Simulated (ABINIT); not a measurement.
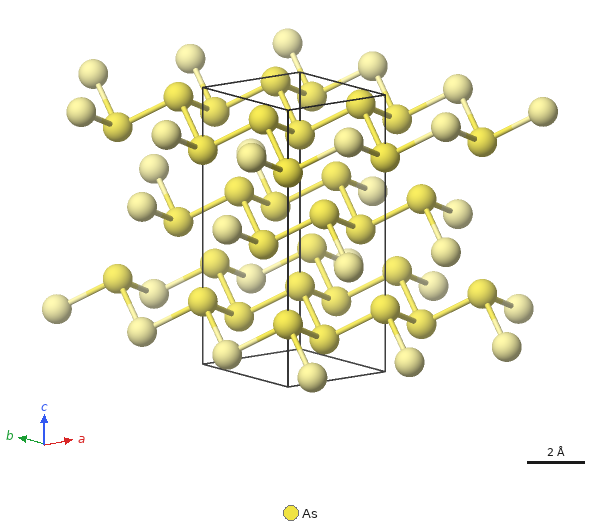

**Figure 1.** The structure (ball-and-stick view of the cell 3 times as large as that of the calculation, set on its symmetry axes, repeated 2 × 2 × 1, seen at an oblique angle; neighbours outside the cell are drawn fainter). An atom can appear more than once, as a periodic image.

Positron calculation, with input and output: As (part 1 of 2)

System: As (R-3m, 2 atoms in the cell).
Method: Kohn-Sham DFT of a periodic cell, PBEsol, JTH PAW PBE v2.0, no spin polarisation (ABINIT 10.8.3).

The structure derives from an entry of the Crystallography Open Database.

### Input
```
# Datasets
ndtset 2

# Pseudopotentials
pp_dirpath "./"
pseudos "As.GGA_PBE-JTH.xml"

# Structure
acell 3*1.0 Angstrom
rprim
     1.8807968987     1.0858785957     3.5140619945
    -1.8807968987     1.0858785957     3.5140619945
     0.0000000000    -2.1717571915     3.5140619945
ntypat 1
znucl 33
natom 2
typat 1 1
xred
   0.2260000000   0.2260000000   0.2260000000
   0.7740000000   0.7740000000   0.7740000000

# Plane-wave basis
ecut 13.0
pawecutdg 26.0

# Exchange and correlation
ixc -116133

# SCF cycle
nstep 80

# Output
iomode 3
prteig 0
prtebands 0
prtwf 0

# Dataset 1: electrons
kptopt1 1
ngkpt1 6 6 6
nshiftk1 1
shiftk1 0.0 0.0 0.0
nband1 19
occopt1 3
tsmear1 0.05 eV
tolvrs1 1.0e-10
prtden1 1

# Dataset 2: positron in the electrons' density
positron2 1
ixcpositron2 1
getden2 1
kptopt2 0
nkpt2 1
kpt2 0.0 0.0 0.0
nband2 1
occopt2 2
occ2 1.0
posocc2 1.0
toldfe2 1.0e-7
nline2 10
nnsclo2 2
optforces2 0
optstress2 0
prtden2 0
```

Hardware: 1 thread of Intel Xeon (Granite Rapids), 32 GiB of memory available, shared host.

Run as:
```bash
abinit run.abi > log 2>&1
```

### Output
```
.Version 10.8.3 of ABINIT
 DATASET    1 : space group R-3 m (#166); Bravais hR (rhombohedral)
================================================================================
 Values of the parameters that define the memory need for DATASET  1.
     intxc =       0    ionmov =       0      iscf =      17    lmnmax =      18
     lnmax =       6     mgfft =      27  mpssoang =       3    mqgrid =    3001
     natom =       2  nloc_mem =       2    nspden =       1   nspinor =       1
    nsppol =       1      nsym =      12    n1xccc =       1    ntypat =       1
    occopt =       3   xclevel =       2
       mpw =         656          nfft =       19683          nkpt =          32
 PAW method is used; the additional fine FFT grid is defined by:
   mgfftf=        36    nfftf =     46656
================================================================================
================================================================================

 DATASET    2 : space group R-3 m (#166); Bravais hR (rhombohedral)
================================================================================
 Values of the parameters that define the memory need for DATASET  2.
     intxc =       0    ionmov =       0      iscf =      17    lmnmax =      18
     lnmax =       6     mgfft =      27  mpssoang =       3    mqgrid =    3001
     natom =       2  nloc_mem =       2    nspden =       1   nspinor =       1
    nsppol =       1      nsym =      12    n1xccc =       1    ntypat =       1
    occopt =       2   xclevel =       2
       mpw =         327          nfft =       19683          nkpt =           1
 PAW method is used; the additional fine FFT grid is defined by:
   mgfftf=        36    nfftf =     46656
================================================================================
================================================================================

--------------------------------------------------------------------------------
------------- Echo of variables that govern the present computation ------------
--------------------------------------------------------------------------------
 -outvars: echo values of preprocessed input variables --------
            acell      1.8897261259E+00  1.8897261259E+00  1.8897261259E+00 Bohr
              amu      7.49215900E+01
             ecut      1.30000000E+01 Hartree
           getden1          0
           getden2          1
              ixc     -116133
           jdtset        1    2
           kptopt1          1
           kptopt2          0
         kptrlatt        6    0    0      0    6    0      0    0    6
          kptrlen1     4.26502924E+01
          kptrlen2     3.00000000E+01
            natom           2
            nband1         19
            nband2          1
           ndtset           2
            ngfft          27      27      27
          ngfftdg          36      36      36
             nkpt1         32
             nkpt2          1
            nline1          4
            nline2         10
           nnsclo1          0
           nnsclo2          2
            nstep          80
             nsym          12
           ntypat           1
           occopt1          3
           occopt2          2
        optforces1          2
        optforces2          0
        optstress1          1
        optstress2          0
        pawecutdg      2.60000000E+01 Hartree
         positron1          0
         positron2          1
           prtden1          1
           prtden2          0
        prtebands           0
           prteig           0
            prtwf           0
            rprim      1.8807968987E+00  1.0858785957E+00  3.5140619945E+00
                      -1.8807968987E+00  1.0858785957E+00  3.5140619945E+00
                       0.0000000000E+00 -2.1717571915E+00  3.5140619945E+00
           shiftk1     0.00000000E+00  0.00000000E+00  0.00000000E+00
           shiftk2     5.00000000E-01  5.00000000E-01  5.00000000E-01
          spgroup         166
           toldfe1     0.00000000E+00 Hartree
           toldfe2     1.00000000E-07 Hartree
           tolvrs1     1.00000000E-10
           tolvrs2     0.00000000E+00
           tsmear1     1.83746611E-03 Hartree
           tsmear2     1.00000000E-02 Hartree
            typat      1  1
           useylm           1
           xangst     -1.6997049834E-17 -2.2600048154E-11  2.3825340323E+00
                      -5.4849166063E-17 -7.7399899131E-11  8.1596519512E+00
            xcart     -3.2119769134E-17 -4.2707901443E-11  4.5023368066E+00
                      -1.0364990209E-16 -1.4626461153E-10  1.5419507471E+01
             xred      2.2600000000E-01  2.2600000000E-01  2.2600000000E-01
                       7.7400000000E-01  7.7400000000E-01  7.7400000000E-01
            znucl       33.00000

================================================================================

 chkinp: Checking input parameters for consistency, jdtset=   1.

 chkinp: Checking input parameters for consistency, jdtset=   2.

================================================================================
== DATASET  1 ==================================================================

--- !DatasetInfo
iteration_state: {dtset: 1, }
dimensions: {natom: 2, nkpt: 32, mband: 19, nsppol: 1, nspinor: 1, nspden: 1, mpw: 656, }
cutoff_energies: {ecut:  13.0, pawecutdg:  26.0, }
electrons: {nelect:   3.00000000E+01, charge:   0.00000000E+00, occopt:   3.00000000E+00, tsmear:   1.83746611E-03, }
meta: {optdriver: 0, ionmov: 0, optcell: 0, iscf: 17, paral_kgb: 0, }
...

 Real(R)+Recip(G) space primitive vectors, cartesian coordinates (Bohr,Bohr^-1):
 R(1)=  3.5541910  2.0520132  6.6406148  G(1)=  0.1406790  0.0812211  0.0501962
 R(2)= -3.5541910  2.0520132  6.6406148  G(2)= -0.1406790  0.0812211  0.0501962
 R(3)=  0.0000000 -4.1040263  6.6406148  G(3)=  0.0000000 -0.1624421  0.0501962
 Unit cell volume ucvol=  2.9058985E+02 bohr^3
 Angles (23,13,12)=  5.41670000E+01  5.41670000E+01  5.41670000E+01 degrees

 Coarse grid specifications (used for wave-functions):

 getcut: wavevector=  0.0000  0.0000  0.0000  ngfft=  27  27  27
         ecut(hartree)=     13.000   => boxcut(ratio)=   2.05407

 Fine grid specifications (used for densities):

 getcut: wavevector=  0.0000  0.0000  0.0000  ngfft=  36  36  36
         ecut(hartree)=     26.000   => boxcut(ratio)=   2.01055

--- Pseudopotential description ------------------------------------------------
- pspini: atom type   1  psp file is ./As.GGA_PBE-JTH.xml
 Pseudopotential format is: paw10
 basis_size (lnmax)=  6 (lmn_size= 18), orbitals=   0   0   1   1   2   2
 Spheres core radius: rc_sph= 2.10391912
 Shapefunction is BESSEL type: shapef(r,l)=aa(1,l)*jl(q(1,l)*r)+aa(2,l)*jl(q(2,l)*r)
 Radius for shape functions =  1.70360438
 Compensation charge density is not taken into account in XC energy/potential

   1.40610127E+03                                ecore*ucvol(ha*bohr**3)
--------------------------------------------------------------------------------

================================================================================

--- !BeginCycle
iteration_state: {dtset: 1, }
solver: {iscf: 17, nstep: 80, nline: 4, wfoptalg: 10, }
tolerances: {tolvrs: 1.00E-10, }
...

     iter   Etot(hartree)      deltaE(h)  residm     nres2
 ETOT  1  -227.07286671961    -2.271E+02 2.331E+01 4.474E-01
 ETOT  2  -227.68925146385    -6.164E-01 2.206E-02 1.760E-01
 ETOT  3  -227.68845904320     7.924E-04 1.675E-03 2.192E-02
 ETOT  4  -227.68838686452     7.218E-05 2.098E-04 6.666E-04
 ETOT  5  -227.68838897238    -2.108E-06 1.232E-04 6.419E-05
 ETOT  6  -227.68838956471    -5.923E-07 2.173E-05 2.174E-06
 ETOT  7  -227.68838956243     2.282E-09 2.833E-05 2.419E-07
 ETOT  8  -227.68838956480    -2.366E-09 4.259E-06 8.192E-09
 ETOT  9  -227.68838956491    -1.181E-10 5.648E-06 2.192E-09
 ETOT 10  -227.68838956484     7.185E-11 8.270E-07 2.975E-10
 ETOT 11  -227.68838956484     2.217E-12 1.104E-06 1.134E-10
 ETOT 12  -227.68838956484    -2.842E-13 1.608E-07 2.956E-12

 At SCF step   12       nres2   =  2.96E-12 < tolvrs=  1.00E-10 =>converged.

 Cartesian components of stress tensor (hartree/bohr^3)
  sigma(1 1)= -2.49901431E-05  sigma(3 2)=  1.57714494E-13
  sigma(2 2)= -2.49901424E-05  sigma(3 1)=  0.00000000E+00
  sigma(3 3)=  2.20815892E-05  sigma(2 1)=  0.00000000E+00

--- !ResultsGS
iteration_state: {dtset: 1, }
comment   : Summary of ground state results
lattice_vectors:
- [  3.5541910,   2.0520132,   6.6406148, ]
- [ -3.5541910,   2.0520132,   6.6406148, ]
- [  0.0000000,  -4.1040263,   6.6406148, ]
lattice_lengths: [   7.80646,    7.80646,    7.80646, ]
lattice_angles: [ 54.167,  54.167,  54.167, ] # degrees, (23, 13, 12)
lattice_volume:   2.9058985E+02
convergence: {deltae: -2.842E-13, res2:  2.956E-12, residm:  1.608E-07, diffor: null, }
etotal    :  -2.27688390E+02
entropy   :   0.00000000E+00
fermie    :   2.30199531E-01
cartesian_stress_tensor: # hartree/bohr^3
- [ -2.49901431E-05,   0.00000000E+00,   0.00000000E+00, ]
- [  0.00000000E+00,  -2.49901424E-05,   1.57714494E-13, ]
- [  0.00000000E+00,   1.57714494E-13,   2.20815892E-05, ]
pressure_GPa:   2.7360E-01
xred      :
- [  2.2600E-01,   2.2600E-01,   2.2600E-01, As]
- [  7.7400E-01,   7.7400E-01,   7.7400E-01, As]
cartesian_forces: # hartree/bohr
- [  2.77100282E-19,   1.37032019E-18,   5.74173415E-03, ]
- [ -2.77100282E-19,  -1.37032019E-18,  -5.74173415E-03, ]
force_length_stats: {min:   5.74173415E-03, max:   5.74173415E-03, mean:   5.74173415E-03, }
...

 Integrated electronic density in atomic spheres:
 ------------------------------------------------
 Atom  Sphere_radius  Integrated_density
    1        2.10392         12.58684243
    2        2.10392         12.58684243

================================================================================

 ----iterations are completed or convergence reached----

 Mean square residual over all n,k,spin=   27.279E-11; max=  16.081E-08
 reduced coordinates (array xred) for    2 atoms
       0.226000000000      0.226000000000      0.226000000000
       0.774000000000      0.774000000000      0.774000000000
 rms dE/dt=  3.8129E-02; max dE/dt=  3.8129E-02; dE/dt below (all hartree)
    1      -0.038128644554     -0.038128644554     -0.038128644554
    2       0.038128644554      0.038128644554      0.038128644554

 cartesian coordinates (angstrom) at end:
    1     -0.00000000000000    -0.00000000002260     2.38253403227100
    2     -0.00000000000000    -0.00000000007740     8.15965195122900

 cartesian forces (hartree/bohr) at end:
    1      0.00000000000000     0.00000000000000     0.00574173415227
    2     -0.00000000000000    -0.00000000000000    -0.00574173415227
 frms,max,avg= 3.3149918E-03 5.7417342E-03   0.000E+00  0.000E+00  0.000E+00 h/b
```
